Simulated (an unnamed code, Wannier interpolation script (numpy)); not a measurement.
**MnRh: Hall response under strain**

How sensitive is the Hall response of MnRh to the lattice?

Main program and level: unnamed code; PBE, plane waves, spinors with spin–orbit coupling; Wannier interpolation.

## (1) Starting point

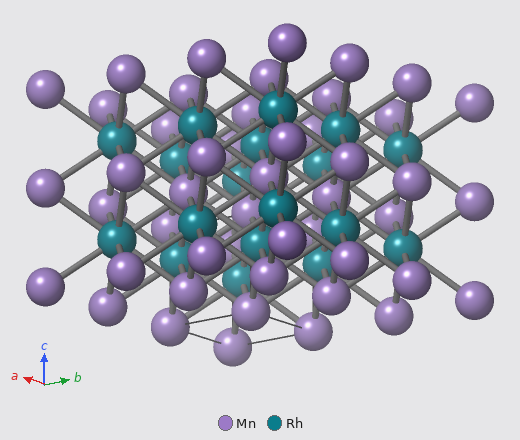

Start, viewed from a free direction; manganese light purple, rhodium blue. 3×3×2 cells are drawn. Some periodic images of atoms are drawn too.

The cell is taken from the Crystallography Open Database. 

## (2) Self-consistent run, the unnamed code

Anomalous and spin Hall currents need spin–orbit coupling here, so the states are spinors from the start. The run fixes the density and the energy scale for the windows of the Wannier step. With the coupling on, the direction of the moments lowers the symmetry and decides which components may be finite. A path through the zone is solved too, as a test for the model.

Starting order: parallel moments, majority spin along (0.00, 0.00, 1.00).

Input file input.yaml:

```yaml
crystal:
  lattice:
    - [3.044, 0.0, 0.0]
    - [0.0, 3.044, 0.0]
    - [0.0, 0.0, 3.044]
  atoms:
    - { symbol: Mn, position: [0.0, 0.0, 0.0], spin: 3.5, spin_axis: [0.0, 0.0, 1.0] }
    - { symbol: Rh, position: [0.5, 0.5, 0.5] }
kpoints:
  mp_grid: { grid: [7, 7, 7] }
  band_path:
    path:
      - [0.0, 0.0, 0.0]
      - [0.0, 0.5, 0.0]
      - [0.5, 0.5, 0.0]
      - [0.0, 0.0, 0.0]
      - [0.5, 0.5, 0.5]
      - [0.0, 0.5, 0.0]
    npoints: 15
scf:
  occupations: { method: fermi_dirac, width: 0.05 }
  n_extra_bands: 22
  max_iter: 120
hamiltonian:
  xc: pbe
  pseudopotentials: { kind: nc_fr }
magnetization:
  noncollinear: true
  spin_orbit: true
basis:
  ecutwfc: 1040.0
output:
  write_bands: true
  eigenvalues: true
checkpoint:
  write: ck
```

Launch:

```sh
> dft run input.yaml --threads 2 --pin off --max-ram 5120MiB --backend cpu --events-out ev --progress --plain --runs-dir out
```

Numbers of over 12 decimals in the logs are rounded to 6 here.

The log of the run:

```text
Warning: basis.ecutwfc = 1040 eV is below the records' recommended 1306.14654 eV, and the density's cutoff is lower with it unless basis.ecutrho_ratio is high enough to keep the records' density cutoff: compare with a run at a higher cutoff
scf.n_extra_bands = 22 over 32 filled bands (N_el = 32.0): the run solves 54 bands
Engine: dft, aarch64-unknown-linux-gnu
Pseudopotentials: kind: nc_fr
[...]
k-point 0: bands = [... 28 lower, 17.3476, 17.3653, 18.6644, 18.7391, 18.8069, 20.2630, 20.2633, 21.1265, ... 18 higher]
  k-point 1: bands = [... 28 lower, 17.1598, 17.4350, 18.2274, 18.3713, 18.5881, 20.0083, 20.3397, 20.6766, ... 18 higher]
  k-point 2: bands = [... 28 lower, 17.3536, 17.3736, 17.5416, 17.6593, 18.1814, 19.3731, 19.9282, 20.0130, ... 18 higher]
  k-point 39: bands = [... 28 lower, 17.5096, 17.5798, 18.1466, 18.1569, 19.1489, 19.1607, 21.2184, 21.2195, ... 18 higher]
[key lines of the parts left out:]
SCF converged after 12 iterations
Magnetization: |M| = 4.0734 μB,  M = (-0.0000, -0.0000, +4.0734) μB
Free energy (F): -6155.165115 eV
Fermi energy:    18.391836 eV
```

Run time: 50 s. Hardware: 2 threads of Arm Neoverse V2, shared host; peak memory 0.64 GiB.

Numbers from this step:

* Fermi energy: 18.39 eV
* magnetization: 4.073 μB

The run ends ferromagnetic, in the typed pattern.

The cutoff lies under the one recommended for these potentials, to save time; total energies need not be converged at it.

## (3) Wannier functions

The dense sums are done on a tight-binding model made from this coarse mesh. The frozen window covers the Fermi energy, where the model has to be best; the outer window reaches high to give the trial orbitals states to project on.

Trial orbitals: Mn 4s, Mn 4p, Mn 3d, Rh 5s, Rh 5p and Rh 4d (36 spinor functions). The windows are counted from the Fermi energy of the run before: outer to 42.6 eV above it, frozen to 3.0 eV.

input.yaml, the sections that differ from step 2:

```yaml
kpoints:
  mp_grid: { grid: [7, 7, 7] }
checkpoint:
  read: ck
  post_process_only: true
output:
  wannier:
    kmesh: [5, 5, 5]
    projections:
      - { species: Mn, l: s, shell: 4 }
      - { species: Mn, l: p, shell: 4 }
      - { species: Mn, l: d, shell: 3 }
      - { species: Rh, l: s, shell: 5 }
      - { species: Rh, l: p, shell: 5 }
      - { species: Rh, l: d, shell: 4 }
    seedname: w
    disentanglement: { window: [10.52, 61.01], frozen_window: [10.52, 21.39] }
# crystal, scf, hamiltonian, magnetization, basis: as in step 2
```

The log of the run:

```text
[...]
Mn: the file doesn't list 4p, so it is added from the neutral free atom
Rh: the file doesn't list 5p, so it is added from the neutral free atom
[...]
Crystal: 2 atoms, lattice volume = 28.206 Å³
Basis set: ecut = 1040 eV, 2109 PW (Γ)
Bands: 54, of which v1, the nominal top of the filled ones, is band 32 counted from 1 (31 counted from 0)
Symmetry: 8 space group operations + 8 with time reversal
[...]
--- Band table (eV; the first three rows and the last of 40) ---
  k-point 0: bands = [... 28 lower, 17.3476, 17.3653, 18.6644, 18.7391, 18.8069, 20.2630, 20.2633, 21.1265, ... 18 higher]
  k-point 1: bands = [... 28 lower, 17.1598, 17.4350, 18.2274, 18.3713, 18.5881, 20.0083, 20.3397, 20.6766, ... 18 higher]
  k-point 2: bands = [... 28 lower, 17.3536, 17.3736, 17.5416, 17.6593, 18.1814, 19.3731, 19.9282, 20.0130, ... 18 higher]
  k-point 39: bands = [... 28 lower, 17.5096, 17.5798, 18.1466, 18.1569, 19.1489, 19.1607, 21.2184, 21.2195, ... 18 higher]
[key lines of the parts left out:]
Magnetization: |M| = 4.0734 μB,  M = (-0.0000, +0.0000, +4.0734) μB
Free energy (F): -6155.165115 eV
Fermi energy:    18.391836 eV
```

It took 61 s on 2 threads; peak memory 1 GiB.

The run warns that some states missed the solver's threshold; the test on the path below shows whether that reached the model.

The run wrote the overlaps, projections and energies for the next step.

## (4) Interpolation on dense meshes

The Berry curvature peaks sharply where spin–orbit coupling splits states near the Fermi energy, so the sum is repeated on finer meshes, and a temperature smooths the occupation step.

A script picks the subspace from the projections, lowers the spread by a short descent, and takes spin and orbital operators from the orthonormalised projections. Pairs of states closer than 0.02 eV are damped in the spin and orbital sums (the key broadening serves the optics alone). Meshes are rounded to multiples of the Wannier mesh, and the results are averaged over the point group, which imposes its zeros and equalities. The tops of the windows are set anew from the energies on the Wannier mesh. The key l_leaves_out drops the listed p shells from the orbital operator. Vectors are given as (σ_yz, σ_zx, σ_xy). The axis is that of the majority spin, which the programs print as a positive magnetization (up less down electrons); the magnetic moment of electrons points against their spin, so papers that count along it give the other sign.

Input file berry.in:

```
seed = w
model = projections
fermi_energy = 18.39184
temperature = 300
threads = 2
electrons = 16
moments = 0.000 -0.000 3.318  -0.000 -0.000 0.474
meshes = 15 15 15  35 35 35  50 50 50
reduce_mesh = true
outer_window = 10.52 60.69
frozen_window = 10.52 21.39
subspace_iterations = 15
spread_steps = 150
start = atomic
l_leaves_out = 2 5  # p shells of the metals
broadening = 0.1
plane = -0.0 -0.5 -0.5  0 1 0  0 0 1
plane_points = 61
node_window = 0.2
node_mesh = 14
tight_binding_limit = true
bands_file = bands.tsv
path = 0 0 0  0 0.5 0  0.5 0.5 0  0 0 0  0.5 0.5 0.5  0 0.5 0
check_window = 1.5
```

Launch:

```sh
> python berry.py berry.in
```

The log of the run:

```text
Wannier interpolation of Berry-phase quantities

 bands 84, functions 36, k-points 125 (5 5 5), neighbours 6
 states in the outer window: 63 to 67; frozen: 20 to 23
 subspace: Omega_I = 25.4425 A^2 after 15 iterations; least singular value of the projections 5.69e-02; spread descent 49 steps; share on the trial orbitals 0.9891
 total spread 41.2575 A^2
   n      centre (A)                     spread (A^2)
   1    0.0000    0.0000    0.0000     1.4554
   2    0.0000    0.0000    0.0000     1.4345
   3    0.0000    0.0000    0.0000     1.7258
   4    0.0000    0.0000    0.0000     1.8152
   5    0.0000    0.0000    0.0000     1.7258
   6    0.0000    0.0000    0.0000     1.8152
[...]
sums are averaged over 16 operations of the point group (8 with time reversal)
 Fermi level of the model for 16 electrons at 300 K: 18.4605 eV (+69 meV from the typed one)

 bands on the path within 1.5 eV of the Fermi level: miss against the run's own, r.m.s. 17.8 meV, largest 94 meV (1165 levels)
 model ready after 15 s

 anomalous Hall conductivity at the Fermi level (S/cm)
   mesh            T = 0: yz          zx          xy    |  T: yz          zx          xy       seconds   points summed
   15   15   15          0.0         0.0      -767.9  |         0.0         0.0      -644.7       4.5      3375
   35   35   35          0.0         0.0      -194.3  |         0.0         0.0      -555.3       6.5      5000
   50   50   50          0.0         0.0      -916.1  |         0.0         0.0      -630.6      19.4     15750
 mesh 15 15 15: spin Hall z:xy x:yz y:zx     297.2     441.3     424.4; orbital    2086.7    1996.9    1918.6; Nernst   0.000   0.000  -2.591
 mesh 35 35 35: spin Hall z:xy x:yz y:zx     370.0     552.6     553.0; orbital    1992.7    1860.5    1912.7; Nernst   0.000   0.000   0.579
 mesh 50 50 50: spin Hall z:xy x:yz y:zx     369.9     606.9     569.3; orbital    2080.9    2037.9    2016.2; Nernst   0.000   0.000  -1.022
 without the off-diagonal position elements, mesh 35 35 35, at T:         0.0         0.0      -547.9
 largest part removed by the averaging on the shifted mesh 15 15 15 (noise of model and mesh): ahc 52, shc 202, ohc 107

 at the Fermi level, T = 300 K: states below 16.001, density of states 1.580 /eV a cell
 anomalous Nernst conductivity yz zx xy (A/(m K)):     0.000     0.000    -1.022
 plasma energies xx yy zz (eV):    5.699    5.699    5.679
 spin moment of the model (muB):    0.000    0.000    4.118
 orbital moment about the atoms (muB):   0.0000   0.0000   0.0303
 spin Hall conductivity ((hbar/e) S/cm); rows current, columns field
   x         0.0        0.0        0.0
             0.0        0.0      606.9
             0.0     -569.3        0.0
   y         0.0        0.0     -606.9
             0.0        0.0        0.0
           569.3        0.0        0.0
   z         0.0      369.9        0.0
          -369.9        0.0        0.0
             0.0        0.0        0.0
 orbital (atom-centred) Hall conductivity ((hbar/e) S/cm); rows current, columns field
   x         0.0        0.0        0.0
             0.0        0.0     2037.9
             0.0    -2016.2        0.0
   y         0.0        0.0    -2037.9
             0.0        0.0        0.0
          2016.2        0.0        0.0
   z         0.0     2080.9        0.0
         -2080.9        0.0        0.0
             0.0        0.0        0.0
[...]
curvature map on 61 x 61 points: largest |Omega| x y z (A^2)        0.0    14530.3     5536.6

 touching points of neighbouring bands within 0.2 eV: 17 found (21 s; the search isn't exhaustive)
    k (fractional)              lower band  E-EF (eV)  Chern number
   0.4999   0.2502   0.5000       15      -0.152 line or unresolved
   0.2502   0.4999  -0.5000       15      -0.152 line or unresolved
  -0.1633   0.1633   0.3732       16      -0.173 line or unresolved
   0.1633  -0.1633   0.3732       16      -0.173 line or unresolved
   0.4403   0.3786   0.0000       14      -0.100 line or unresolved
   0.3786   0.4403   0.0000       14      -0.100 line or unresolved
  -0.1633  -0.1633  -0.3732       16      -0.173 line or unresolved
   0.1633   0.1633  -0.3732       16      -0.173 line or unresolved
  -0.0322   0.5000  -0.4766       13       0.165       -1
   0.5000  -0.0322  -0.4766       13       0.165       -1
  -0.1633  -0.1633   0.3732       16      -0.173 line or unresolved
  -0.1633   0.1633  -0.3732       16      -0.173 line or unresolved
   0.1633  -0.1633  -0.3732       16      -0.173 line or unresolved
   0.3076   0.4435   0.0000       15      -0.064 line or unresolved
   0.4435   0.3076   0.0000       15      -0.064 line or unresolved
   0.4551  -0.2193   0.0000       16      -0.021 line or unresolved
  -0.2193   0.4551   0.0000       16      -0.021 line or unresolved

 done after 78 s
```

The job ended after 78 s (2 threads; peak memory 0.57 GiB).

Counting electrons on the dense mesh moves the Fermi energy by +69 meV from the typed one; the mesh and smearing of the self-consistent run and the miss of the model all enter. All sums of the script use the moved value.

The model follows the run's bands within 1.5 eV of the Fermi energy to 18 meV r.m.s. and 94 meV at worst, inside the 50 and 400 meV that were set as limits.

On the meshes from coarse to fine the Hall conductivity along the spin axis at 300 K reads -645, -555 and -631 S/cm. The last step changes it by about 12 %, so the sum is not converged.

On the meshes from coarse to fine the spin Hall component z:xy at 300 K reads 297, 370 and 370 (hbar/e) S/cm. The last step changes it by under 1 %.

T = 300 K, mesh [50, 50, 50]. Table of anomalous Hall conductivity, xy by shift of the Fermi energy, zero at the neutral filling:

```
shift of the Fermi energy (eV)  anomalous Hall conductivity, xy (S/cm)
                          -1.4                                    1413
                          -1.2                                    -300
                          -1.0                                   -1048
                          -0.8                                    -855
                          -0.6                                     296
                          -0.4                                    -343
                          -0.2                                    -412
                           0.0                                    -631
                           0.2                                    -655
                           0.4                                    -403
                           0.6                                    -508
                           0.8                                    -859
                           1.0                                    -463
                           1.2                                    1695
                           1.4                                    -650
```

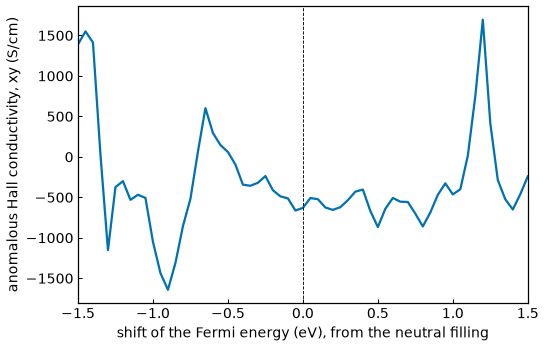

Anomalous Hall conductivity, xy against shift of the Fermi energy.

T = 300 K, mesh [50, 50, 50]. Spin Hall conductivity, z:xy against shift of the Fermi energy, zero at the neutral filling:

```csv
shift of the Fermi energy (eV),"spin Hall conductivity, z:xy ((hbar/e) S/cm)"
-1.50,60.9
-1.25,85.5
-1.00,790
-0.75,324
-0.50,72.6
-0.25,284
0.00,370
0.25,372
0.50,342
0.75,-26.6
1.00,121
1.25,2.5
1.50,284
```

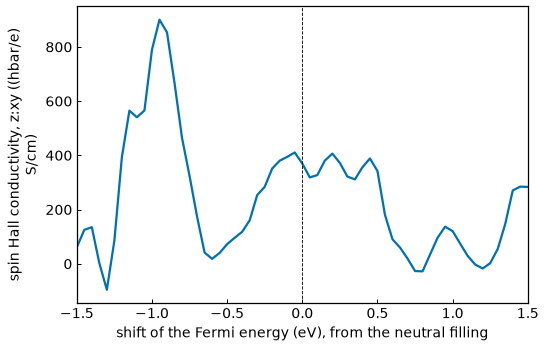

Spin Hall conductivity, z:xy against shift of the Fermi energy.

## (5) Self-consistent run, the unnamed code

The cell is changed (volume strain +0.060, counted from the unstrained cell), and the chain is run anew.

Starting order: parallel moments, majority spin along (0.00, 0.00, 1.00).

The cell differs from the one that the last finished run ended in (a 3.044 → 3.104 Å, b 3.044 → 3.104 Å, c 3.044 → 3.104 Å).

input.yaml, the sections that differ from step 3:

```yaml
crystal:
  lattice:
    - [3.10370143, 0.0, 0.0]
    - [0.0, 3.10370143, 0.0]
    - [0.0, 0.0, 3.10370143]
  atoms:
    - { symbol: Mn, position: [0.0, 0.0, 0.0], spin: 3.5, spin_axis: [0.0, 0.0, 1.0] }
    - { symbol: Rh, position: [0.5, 0.5, 0.5] }
kpoints:
  mp_grid: { grid: [7, 7, 7] }
  band_path:
    path:
      - [0.0, 0.0, 0.0]
      - [0.0, 0.5, 0.0]
      - [0.5, 0.5, 0.0]
      - [0.0, 0.0, 0.0]
      - [0.5, 0.5, 0.5]
      - [0.0, 0.5, 0.0]
    npoints: 15
output:
  write_bands: true
  eigenvalues: true
checkpoint:
  write: ck
# scf, hamiltonian, magnetization, basis: as in step 3
```

Launch:

```sh
> dft run input.yaml --threads 2 --pin off --max-ram 5120MiB --backend cpu --events-out ev --progress --plain --runs-dir out
```

The log of the run:

```text
[...]
Crystal: 2 atoms, lattice volume = 29.898 Å³
Basis set: ecut = 1040 eV, 2301 PW (Γ)
Bands: 54, of which v1, the nominal top of the filled ones, is band 32 counted from 1 (31 counted from 0)
Symmetry: 8 space group operations + 8 with time reversal
[...]
k-points: 40 of 343 (time reversal used)
[...]
k-point 0: bands = [... 28 lower, 16.0685, 16.0795, 17.2733, 17.3503, 17.4189, 18.9755, 18.9757, 19.7715, ... 18 higher]
  k-point 1: bands = [... 28 lower, 15.9820, 16.1345, 16.8820, 17.0290, 17.2171, 18.7506, 19.0472, 19.3733, ... 18 higher]
  k-point 2: bands = [... 28 lower, 16.0826, 16.1380, 16.3037, 16.3223, 16.8630, 18.1868, 18.6932, 18.7739, ... 18 higher]
  k-point 39: bands = [... 28 lower, 16.3755, 16.4514, 16.8648, 16.8752, 17.8373, 17.8491, 19.8974, 19.8986, ... 18 higher]
[key lines of the parts left out:]
SCF converged after 12 iterations
Magnetization: |M| = 4.1102 μB,  M = (-0.0000, +0.0000, +4.1102) μB
Free energy (F): -6155.104431 eV
Fermi energy:    17.053170 eV
```

The job ended after 54 s (2 threads; peak memory 0.66 GiB; 1.8 min of CPU time).

This step gave:

- Fermi energy: 17.05 eV
- magnetization: 4.110 μB

The run ends ferromagnetic, in the typed pattern.

## (6) The Wannier set

The Wannier step is made anew for this run.

Trial orbitals: Mn 4s, Mn 4p, Mn 3d, Rh 5s, Rh 5p and Rh 4d (36 spinor functions). The windows are counted from the Fermi energy of the run before: outer to 41.0 eV above it, frozen to 3.0 eV.

input.yaml, the sections that differ from step 5:

```yaml
kpoints:
  mp_grid: { grid: [7, 7, 7] }
checkpoint:
  read: ck
  post_process_only: true
output:
  wannier:
    kmesh: [5, 5, 5]
    projections:
      - { species: Mn, l: s, shell: 4 }
      - { species: Mn, l: p, shell: 4 }
      - { species: Mn, l: d, shell: 3 }
      - { species: Rh, l: s, shell: 5 }
      - { species: Rh, l: p, shell: 5 }
      - { species: Rh, l: d, shell: 4 }
    seedname: w
    disentanglement:
      window: [9.55, 58.05]
      frozen_window: [9.55, 20.05]
      conv_tol: 1.0e-07
      mix: 0.5
    minimise: true
    conv_tol: 1.0e-05
    max_iter: 1500
    write_tb: true
    ahc: { kmesh: [15, 15, 15], sigma_tolerance_s_per_cm: 10.0 }
# crystal, scf, hamiltonian, magnetization, basis: as in step 5
```

The log of the run:

```text
[...]
Mn: the file doesn't list 4p, so it is added from the neutral free atom
Rh: the file doesn't list 5p, so it is added from the neutral free atom
[...]
Crystal: 2 atoms, lattice volume = 29.898 Å³
Basis set: ecut = 1040 eV, 2301 PW (Γ)
Bands: 54, of which v1, the nominal top of the filled ones, is band 32 counted from 1 (31 counted from 0)
Symmetry: 8 space group operations + 8 with time reversal
[...]
k-point 2: bands = [... 28 lower, 16.0826, 16.1380, 16.3037, 16.3223, 16.8630, 18.1868, 18.6932, 18.7739, ... 18 higher]
  k-point 39: bands = [... 28 lower, 16.3755, 16.4514, 16.8648, 16.8752, 17.8373, 17.8491, 19.8974, 19.8986, ... 18 higher]
Wannier search: line search 1 of at most 1500: gauge-dependent spread (as the search counts it) 16.2585821 Å², largest recent change 6.8e0 Å² and fall left 5.6e-2 Å² against conv_tol 1.0e-5 Å², 0 stops escaped
[key lines of the parts left out:]
Magnetization: |M| = 4.1102 μB,  M = (+0.0000, -0.0000, +4.1102) μB
Free energy (F): -6155.104431 eV
Fermi energy:    17.053170 eV
```

The job ended after 5 min (2 threads; peak memory 1.1 GiB; 9.9 min of CPU time).

This step gave:

```yaml
gauge_invariant_spread: 25.80 Å²
total_spread: 31.56 Å²
line_searches_of_the_spread: 40
subspace_iterations: 82
mean_miss_of_frozen_states_between_mesh_points: 0.002066 eV
```

The run warns that some states missed the solver's threshold; the test on the path below shows whether that reached the model.

[end of part 1 of 2]

[Logs and program files are shortened in this print: banners, set-up blocks, solver, clock and traceback lines can be left out without a mark of their own.]

[Logs are printed without paths, hosts, clocks, repeated set-up lines and the standing remarks that a program may print on its own settings, such as how far it seeks lower states.]

[Hosts, paths, dates, database ids (printed as entryN), source tags and the programs' standing remarks are cut or masked in the printed files.]

[Where a cell is said to come from a database of computed structures, the database is the Materials Project.]

[Lattice constants of own cells that a recipe calls measured were typed without a cited source.]
